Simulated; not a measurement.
**Molecular dynamics of C2H10InN**

- system: C2H10InN
- method: RKS r2SCAN-d3bj/def2-SVP

The geometry comes from this level: PBE0-D4/def2-TZVP. Figures and captions count atoms from 1; the log counts them from 0 in places.

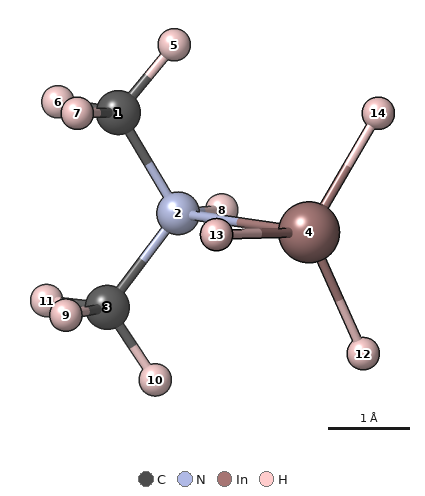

Figure 1. The starting structure (ball-and-stick view, seen at a tilt; atoms are numbered from 1 in the order of the input). Sticks mark near contacts. Bond lengths as drawn: C–H 1.09 to 1.10 Å, C–N 1.46 Å, H–In 1.74 Å, H–N 1.01 Å and In–N 2.37 Å.

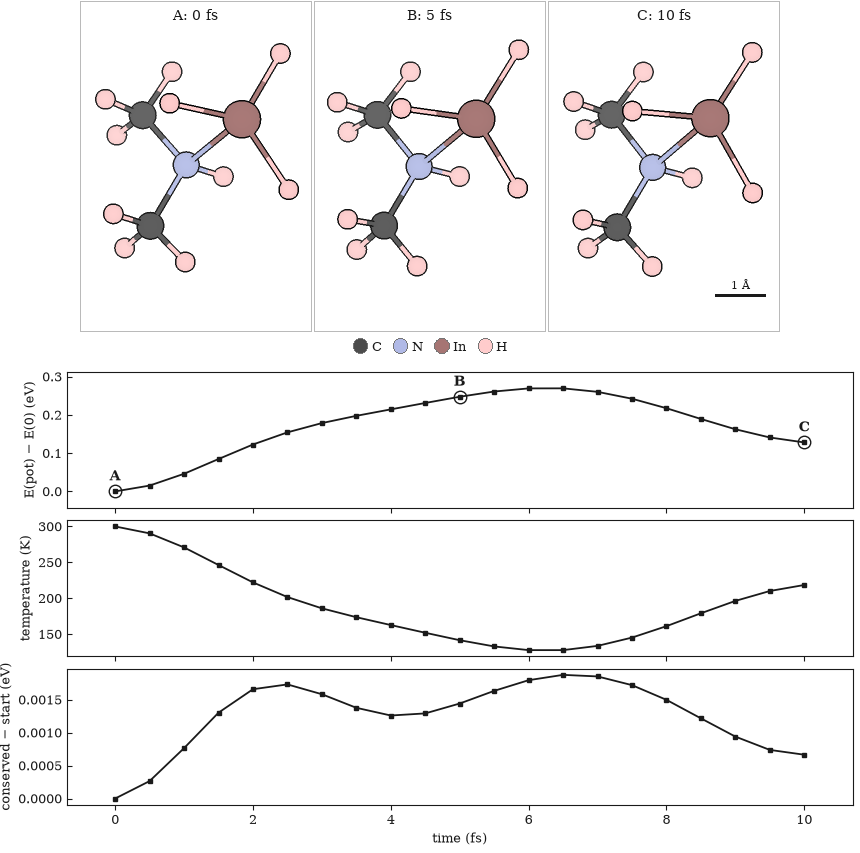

Figure 2. Frames of the molecular dynamics (ball-and-stick, seen at a tilt) above the curves, on which the letters mark them. The trajectory kept here has 21 frames over 10 fs. The temperature starts at 300 K, ranges from 128 to 300 K and averages 161 K over the second half. The potential energy ends 0.128 eV above its first value. The conserved quantity stays within 0.0019 eV. After an unweighted best fit of the last frame on the first, the root-mean-square displacement is 0.09 Å, and H13 has moved furthest (0.17 Å).

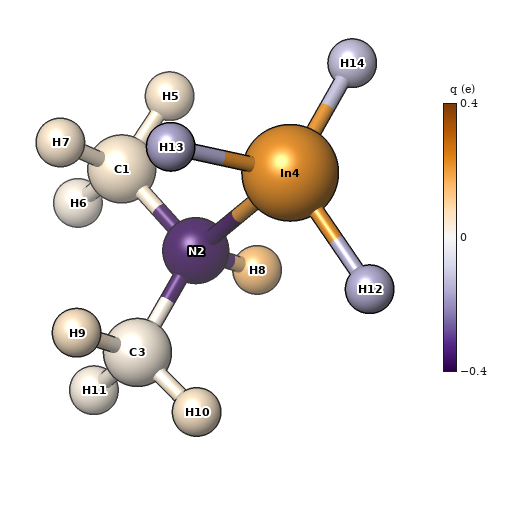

Figure 3. Mulliken charges, as the colour of each atom (ball-and-stick view, seen at a tilt; atoms are numbered from 1 in the order of the input). By element: C +0.04 to +0.06, N −0.38, In +0.22 and H −0.16 to +0.17 e.

These pictures come from the run below.

Input
```yaml
crystal:
  periodic: [false, false, false]
  atoms:
    - {symbol: C, position_ang: [-0.114285, 1.213141, -0.899652]}
    - {symbol: N, position_ang: [-0.456120, 0.195094, 0.090419]}
    - {symbol: C, position_ang: [0.038209, 0.528384, 1.423841]}
    - {symbol: In, position_ang: [0.323650, -1.940990, -0.591316]}
    - {symbol: H, position_ang: [-0.541027, 0.941683, -1.865320]}
    - {symbol: H, position_ang: [-0.475155, 2.206794, -0.608997]}
    - {symbol: H, position_ang: [0.971286, 1.252596, -1.005318]}
    - {symbol: H, position_ang: [-1.465178, 0.097552, 0.127846]}
    - {symbol: H, position_ang: [1.129333, 0.543023, 1.402616]}
    - {symbol: H, position_ang: [-0.278607, -0.236620, 2.132830]}
    - {symbol: H, position_ang: [-0.319442, 1.508126, 1.761858]}
    - {symbol: H, position_ang: [-0.309021, -2.833602, 0.759219]}
    - {symbol: H, position_ang: [2.007552, -1.508291, -0.591394]}
    - {symbol: H, position_ang: [-0.524197, -1.996093, -2.107630]}
basis:
  gaussian: {orbitals: def2-SVP}
hamiltonian: {xc: {name: r2SCAN}, dispersion: d3bj}
md: {timestep: 0.5 fs, n_steps: 20, ensemble: nvt_nose_hoover, temperature: 300, initial_velocities: maxwell_boltzmann, seed: 713}
```

Run as:
```bash
dft run in.yaml --threads 4 --pin off --events-out ev --progress --plain --max-ram 10444MiB
```

Output
```
Warning: the engine holds no damping parameters fitted to this dispersion correction and functional, so the run takes those fitted to r2scan beside the three-body term, which d3bj leaves out (hamiltonian.dispersion, under Limitations)
Functional definition: r2SCAN
  name "r2SCAN"
  cite "Furness, Kaplan, Ning, Perdew & Sun, J. Phys. Chem. Lett. 11, 8208 (2020) doi:10.1021/acs.jpclett.0c02405"
  cite "Furness, Kaplan, Ning, Perdew & Sun, J. Phys. Chem. Lett. 11, 9248 (2020) doi:10.1021/acs.jpclett.0c03077"
  parent r2scan
  parameter k0 = 0.174
  parameter k1 = 0.065
  parameter a1 = 4.9479
  exchange = r2scan_x(k0 = k0, k1 = k1, a1 = a1)
  correlation = r2scan_c
1384 factors; their error is unknown
mean field evaluation 1: about -8890.2395 eV, gradient 5.2e1 eV
mean field evaluation 2: about -8883.2439 eV, gradient 7.5e1 eV
mean field evaluation 4: about -8896.9978 eV, gradient 3.9e0 eV
mean field evaluation 8: about -8897.0253 eV, gradient 4.2e-2 eV
mean field evaluation 16: about -8896.9730 eV, gradient 3.3e-5 eV
mean field -8896.97297371 eV, -326.9577261989 hartree, gradient 3.3e-5 eV, S^2 0.000000; 0 other end points of the search recorded, 0 dependent functions left out
the calculation of the forces begins
reference -8896.97298958 eV, -326.9577267823 hartree; 25, 25 occupied and 93, 93 virtual orbitals, 1384 factors
md step     0: t =     0.00 fs  T =   300.0 K  F+E_penalty+E_count = -8897.05608764 eV  E_kin = 0.465336 eV  conserved = -8896.59075164 eV  (26 SCF iters)
these checks for a lower state are left out or cut short: starts, cluster_reference, orbital_swaps, neighbouring_geometries, increment
1384 factors; their error is unknown
mean field -8896.95772611 eV, -326.9571658599 hartree, gradient 1.9e-5 eV, S^2 0.000000; 0 other end points of the search recorded, 0 dependent functions left out
[... from here on the field's lines of each further geometry are left out, up to the last ...]
md step     1: t =     0.50 fs  T =   290.3 K  F+E_penalty+E_count = -8897.04084788 eV  E_kin = 0.450361 eV  conserved = -8896.59048745 eV  (29 SCF iters)
md step     2: t =     1.00 fs  T =   270.8 K  F+E_penalty+E_count = -8897.01001701 eV  E_kin = 0.420031 eV  conserved = -8896.58998658 eV  (29 SCF iters)
md step     3: t =     1.50 fs  T =   246.3 K  F+E_penalty+E_count = -8896.97144449 eV  E_kin = 0.381999 eV  conserved = -8896.58944935 eV  (30 SCF iters)
md step     4: t =     2.00 fs  T =   222.0 K  F+E_penalty+E_count = -8896.93349309 eV  E_kin = 0.344410 eV  conserved = -8896.58909284 eV  (30 SCF iters)
md step     5: t =     2.50 fs  T =   201.6 K  F+E_penalty+E_count = -8896.90176158 eV  E_kin = 0.312760 eV  conserved = -8896.58902012 eV  (29 SCF iters)
md step     6: t =     3.00 fs  T =   185.9 K  F+E_penalty+E_count = -8896.87750900 eV  E_kin = 0.288373 eV  conserved = -8896.58916886 eV  (29 SCF iters)
md step     7: t =     3.50 fs  T =   173.6 K  F+E_penalty+E_count = -8896.85854673 eV  E_kin = 0.269222 eV  conserved = -8896.58937522 eV  (29 SCF iters)
md step     8: t =     4.00 fs  T =   162.6 K  F+E_penalty+E_count = -8896.84167540 eV  E_kin = 0.252256 eV  conserved = -8896.58949156 eV  (31 SCF iters)
md step     9: t =     4.50 fs  T =   151.9 K  F+E_penalty+E_count = -8896.82495652 eV  E_kin = 0.235595 eV  conserved = -8896.58945988 eV  (30 SCF iters)
md step    10: t =     5.00 fs  T =   141.5 K  F+E_penalty+E_count = -8896.80868601 eV  E_kin = 0.219504 eV  conserved = -8896.58931047 eV  (30 SCF iters)
md step    11: t =     5.50 fs  T =   132.8 K  F+E_penalty+E_count = -8896.79501793 eV  E_kin = 0.206063 eV  conserved = -8896.58911773 eV  (30 SCF iters)
md step    12: t =     6.00 fs  T =   127.7 K  F+E_penalty+E_count = -8896.78685934 eV  E_kin = 0.198104 eV  conserved = -8896.58895565 eV  (30 SCF iters)
md step    13: t =     6.50 fs  T =   127.7 K  F+E_penalty+E_count = -8896.78671077 eV  E_kin = 0.198079 eV  conserved = -8896.58887489 eV  (30 SCF iters)
md step    14: t =     7.00 fs  T =   133.6 K  F+E_penalty+E_count = -8896.79583604 eV  E_kin = 0.207230 eV  conserved = -8896.58889924 eV  (30 SCF iters)
md step    15: t =     7.50 fs  T =   145.2 K  F+E_penalty+E_count = -8896.81384851 eV  E_kin = 0.225169 eV  conserved = -8896.58903093 eV  (29 SCF iters)
md step    16: t =     8.00 fs  T =   161.1 K  F+E_penalty+E_count = -8896.83865516 eV  E_kin = 0.249823 eV  conserved = -8896.58925441 eV  (29 SCF iters)
md step    17: t =     8.50 fs  T =   179.0 K  F+E_penalty+E_count = -8896.86671438 eV  E_kin = 0.277687 eV  conserved = -8896.58953487 eV  (28 SCF iters)
md step    18: t =     9.00 fs  T =   196.3 K  F+E_penalty+E_count = -8896.89363151 eV  E_kin = 0.304426 eV  conserved = -8896.58981247 eV  (29 SCF iters)
md step    19: t =     9.50 fs  T =   210.1 K  F+E_penalty+E_count = -8896.91511408 eV  E_kin = 0.325819 eV  conserved = -8896.59001449 eV  (29 SCF iters)
the calculation of the forces begins
reference -8896.84507252 eV, -326.9530259167 hartree; 25, 25 occupied and 93, 93 virtual orbitals, 1384 factors
1384 factors; their error is unknown
mean field evaluation 192: about -8896.8451 eV, gradient 6.3e-4 eV
mean field -8896.84505673 eV, -326.9530253365 hartree, gradient 2.7e-5 eV, S^2 0.000000; 1 other end points of the search recorded, 0 dependent functions left out
the calculation of the forces begins
reference -8896.84507251 eV, -326.9530259167 hartree; 25, 25 occupied and 93, 93 virtual orbitals, 1384 factors
md step    20: t =    10.00 fs  T =   218.5 K  F+E_penalty+E_count = -8896.92808902 eV  E_kin = 0.338846 eV  conserved = -8896.59008694 eV  (28 SCF iters)
Total energy: -8896.92810481 eV, -326.9560772975 hartree
Atom 0 at    -0.112569     1.187432    -0.911222 Å, force     0.010166    -0.393823     0.657875 eV/Å
Atom 1 at    -0.445978     0.222727     0.143046 Å, force     0.504300    -0.240203    -0.863472 eV/Å
Atom 2 at     0.027468     0.570197     1.451696 Å, force    -0.069701     0.755118     1.078602 eV/Å
Atom 3 at     0.322851    -1.946436    -0.603168 Å, force     0.208752     0.046380     0.654061 eV/Å
Atom 4 at    -0.499757     0.807131    -1.846997 Å, force    -0.149840    -0.024554    -0.606381 eV/Å
Atom 5 at    -0.467735     2.203298    -0.725560 Å, force    -0.397211     0.343376     0.182567 eV/Å
Atom 6 at     0.968248     1.241893    -0.960133 Å, force     0.625221    -0.022924    -0.227193 eV/Å
Atom 7 at    -1.430751     0.038173     0.162708 Å, force    -0.922845     0.096801     0.055344 eV/Å
Atom 8 at     1.122119     0.495735     1.530815 Å, force     0.063586     0.030463    -0.229797 eV/Å
Atom 9 at    -0.385550    -0.113138     2.201753 Å, force    -0.059507    -0.210710     0.010425 eV/Å
Atom 10 at    -0.280936     1.604608     1.765244 Å, force     0.195675    -0.374187    -0.229138 eV/Å
Atom 11 at    -0.217477    -2.812231     0.856331 Å, force     0.001926     0.098029    -0.362631 eV/Å
Atom 12 at     1.971068    -1.346890    -0.435882 Å, force    -0.085236    -0.161672    -0.229206 eV/Å
Atom 13 at    -0.526053    -2.099005    -2.117897 Å, force     0.074714     0.057906     0.108943 eV/Å
Dipole moment:    -0.338645     0.815900     0.173653 e Å
```

Trajectory as extended XYZ (Å, eV, eV/Å), 7 of the 21 frames kept, from step=0 to step=20
```
14
Properties=species:S:1:pos:R:3:forces:R:3 step=0 time_fs=0.0 energy=-8897.05609 temperature=300.0
C    -0.1143    1.2131   -0.8997   -0.0609  -0.1197   0.0701
N    -0.4561    0.1951    0.0904    0.2349  -0.0319  -0.0248
C     0.0382    0.5284    1.4238   -0.0730  -0.0649  -0.1156
In    0.3236   -1.9410   -0.5913    0.0083  -0.0410  -0.0127
H    -0.5410    0.9417   -1.8653   -0.1115  -0.0651  -0.2845
H    -0.4752    2.2068   -0.6090   -0.0993   0.2954   0.0740
H     0.9713    1.2526   -1.0053    0.3113   0.0221  -0.0421
H    -1.4652    0.0976    0.1278   -0.3543  -0.0569   0.0066
H     1.1293    0.5430    1.4026    0.3150   0.0068   0.0094
H    -0.2786   -0.2366    2.1328   -0.0786  -0.2122   0.2153
H    -0.3194    1.5081    1.7619   -0.0967   0.2848   0.1098
H    -0.3090   -2.8336    0.7592   -0.0191  -0.0277   0.0404
H     2.0076   -1.5083   -0.5914    0.0491   0.0126   0.0003
H    -0.5242   -1.9961   -2.1076   -0.0253  -0.0023  -0.0461
14
Properties=species:S:1:pos:R:3:forces:R:3 step=3 time_fs=1.5 energy=-8896.97144 temperature=246.3
C    -0.1161    1.2082   -0.9015    0.3020   0.0728  -0.1820
N    -0.4546    0.2000    0.1021    1.1931   0.0738  -0.4337
C     0.0355    0.5350    1.4208    0.0326  -0.6437   0.2483
In    0.3236   -1.9420   -0.5926   -0.0517   0.1712  -0.6186
H    -0.5536    0.9037   -1.8718    0.2258   0.1950   0.1745
H    -0.4555    2.2260   -0.6256   -0.1914  -0.0949  -0.0025
H     0.9885    1.2661   -0.9797   -0.2618  -0.1426  -0.1750
H    -1.4397    0.0838    0.1245   -1.4083  -0.1381   0.1011
H     1.1183    0.5350    1.4440    0.6348  -0.0014  -0.1856
H    -0.2873   -0.2001    2.1532   -0.1862  -0.4446   0.1844
H    -0.3052    1.4898    1.7685   -0.3991   1.1756   0.2432
H    -0.2758   -2.8059    0.7428   -0.2246  -0.2887   0.3850
H     1.9932   -1.4843   -0.5592    0.1378   0.0258  -0.0714
H    -0.5444   -2.0164   -2.1429    0.1969   0.0396   0.3322
14
Properties=species:S:1:pos:R:3:forces:R:3 step=7 time_fs=3.5 energy=-8896.85855 temperature=173.6
C    -0.1175    1.2018   -0.9044    0.5707   0.3538  -0.2233
N    -0.4499    0.2067    0.1164    0.2413  -0.0980  -0.9133
C     0.0321    0.5421    1.4177    0.2700  -0.4216   1.4041
In    0.3234   -1.9432   -0.5946   -0.0517   0.3747  -1.1451
H    -0.5621    0.8602   -1.8739    0.4837   0.4284   0.4657
H    -0.4359    2.2470   -0.6481   -0.2827  -0.5427  -0.0720
H     1.0018    1.2788   -0.9517   -0.6552  -0.3095  -0.3365
H    -1.4485    0.0616    0.1235   -0.5919   0.0142   0.1567
H     1.1232    0.5243    1.4925    0.2998  -0.0013  -0.3984
H    -0.3048   -0.1657    2.1852   -0.1619  -0.3663  -0.1641
H    -0.2989    1.5032    1.7846   -0.2896   0.9910   0.0042
H    -0.2395   -2.7793    0.7346   -0.4164  -0.5365   0.7153
H     1.9788   -1.4513   -0.5188    0.1951   0.0252  -0.1517
H    -0.5643   -2.0420   -2.1780    0.3888   0.0885   0.6584
14
Properties=species:S:1:pos:R:3:forces:R:3 step=10 time_fs=5.0 energy=-8896.80869 temperature=141.5
C    -0.1175    1.1977   -0.9071    0.5373   0.4116   0.0526
N    -0.4459    0.2116    0.1257   -1.1016  -0.3821  -1.1810
C     0.0300    0.5465    1.4181    0.3773   0.3426   2.3823
In    0.3233   -1.9440   -0.5963   -0.0393   0.3937  -1.1606
H    -0.5570    0.8377   -1.8648    0.4400   0.4227   0.2733
H    -0.4282    2.2503   -0.6666   -0.3658  -0.5973  -0.0501
H     0.9965    1.2810   -0.9389   -0.4725  -0.3508  -0.4171
H    -1.4720    0.0449    0.1266    0.6670   0.2579   0.1808
H     1.1351    0.5162    1.5194   -0.2074   0.0231  -0.5127
H    -0.3221   -0.1492    2.2059   -0.0729  -0.1769  -0.4600
H    -0.3015    1.5382    1.7972    0.0482   0.0899  -0.3740
H    -0.2222   -2.7721    0.7456   -0.4313  -0.5483   0.7076
H     1.9728   -1.4260   -0.4922    0.1767   0.0024  -0.1940
H    -0.5700   -2.0591   -2.1886    0.4443   0.1114   0.7531
14
Properties=species:S:1:pos:R:3:forces:R:3 step=13 time_fs=6.5 energy=-8896.78671 temperature=127.7
C    -0.1165    1.1943   -0.9096    0.3356   0.2829   0.4941
N    -0.4434    0.2158    0.1331   -1.6818  -0.5532  -1.2768
C     0.0286    0.5515    1.4227    0.3779   0.9523   2.8068
In    0.3231   -1.9448   -0.5983   -0.0227   0.3025  -0.8335
H    -0.5428    0.8241   -1.8502    0.2242   0.2649  -0.1928
H    -0.4283    2.2413   -0.6860   -0.4528  -0.3742   0.0287
H     0.9816    1.2757   -0.9349    0.0412  -0.3097  -0.4396
H    -1.4824    0.0336    0.1335    1.2020   0.4029   0.1768
H     1.1429    0.5087    1.5353   -0.5239   0.0529  -0.5433
H    -0.3409   -0.1367    2.2170   -0.0032  -0.0511  -0.5771
H    -0.3033    1.5755    1.8020    0.3048  -0.6423  -0.6061
H    -0.2140   -2.7765    0.7713   -0.3379  -0.4066   0.4641
H     1.9704   -1.4007   -0.4697    0.1124  -0.0393  -0.2200
H    -0.5661   -2.0739   -2.1832    0.4243   0.1181   0.7189
14
Properties=species:S:1:pos:R:3:forces:R:3 step=17 time_fs=8.5 energy=-8896.86671 temperature=179.0
C    -0.1143    1.1905   -0.9115    0.0365  -0.1112   0.8845
N    -0.4439    0.2203    0.1399   -0.8779  -0.4658  -1.1119
C     0.0277    0.5608    1.4366    0.1721   1.1489   2.1860
In    0.3230   -1.9458   -0.6010    0.0639   0.1303  -0.0468
H    -0.5174    0.8138   -1.8390   -0.0924   0.0079  -0.7226
H    -0.4438    2.2185   -0.7106   -0.5006   0.1319   0.1509
H     0.9653    1.2589   -0.9440    0.6862  -0.1612  -0.3633
H    -1.4595    0.0316    0.1484    0.4080   0.3170   0.1164
H     1.1366    0.5004    1.5389   -0.3844   0.0631  -0.4175
H    -0.3663   -0.1220    2.2135   -0.0071  -0.0905  -0.3447
H    -0.2956    1.6038    1.7886    0.3630  -0.8489  -0.5323
H    -0.2137   -2.7950    0.8197   -0.1378  -0.1082  -0.0284
H     1.9707   -1.3685   -0.4470   -0.0060  -0.1108  -0.2326
H    -0.5473   -2.0896   -2.1528    0.2764   0.0973   0.4622
14
Properties=species:S:1:pos:R:3:forces:R:3 step=20 time_fs=10.0 energy=-8896.92809 temperature=218.5
C    -0.1126    1.1874   -0.9112    0.0102  -0.3938   0.6579
N    -0.4460    0.2227    0.1430    0.5043  -0.2402  -0.8635
C     0.0275    0.5702    1.4517   -0.0697   0.7551   1.0786
In    0.3229   -1.9464   -0.6032    0.2088   0.0464   0.6541
H    -0.4998    0.8071   -1.8470   -0.1498  -0.0246  -0.6064
H    -0.4677    2.2033   -0.7256   -0.3972   0.3434   0.1826
H     0.9682    1.2419   -0.9601    0.6252  -0.0229  -0.2272
H    -1.4308    0.0382    0.1627   -0.9228   0.0968   0.0553
H     1.1221    0.4957    1.5308    0.0636   0.0305  -0.2298
H    -0.3856   -0.1131    2.2018   -0.0595  -0.2107   0.0104
H    -0.2809    1.6046    1.7652    0.1957  -0.3742  -0.2291
H    -0.2175   -2.8122    0.8563    0.0019   0.0980  -0.3626
H     1.9711   -1.3469   -0.4359   -0.0852  -0.1617  -0.2292
H    -0.5261   -2.0990   -2.1179    0.0747   0.0579   0.1089
```

Results in brief

| quantity | value |
| --- | --- |
| outcome | finished |
| mean temperature over the second half | 161 K |
| trajectory | 20 steps, 10 fs |
| ensemble | nvt_nose_hoover |
| temperature in the input | 300 K |
| time step | 0.5 fs |
| potential energy (last step) | −8896.9281 eV |
| mean-field energy (last step) | −8896.8451 eV |
| dispersion energy (last step) | −0.0830 eV |
| SCF solution under orbital rotations (last step) | stable |
| largest force (length of the vector) (last step) | 1.319 eV/Å |
| dipole moment (last step) | 4.32 D |
| hardware | 4 threads of Arm Neoverse V1, 23 GiB of memory available, shared host |
| wall time | 55 s (CPU time 3.5 min) |
| peak memory | 0.2 GiB |

The program warns: the dispersion correction has no parameters fitted for this combination and takes those fitted for r2SCAN with other terms. So short a trajectory is not equilibrated. The mean temperature stays far from the 300 K of the thermostat over the second half: the run isn't equilibrated.
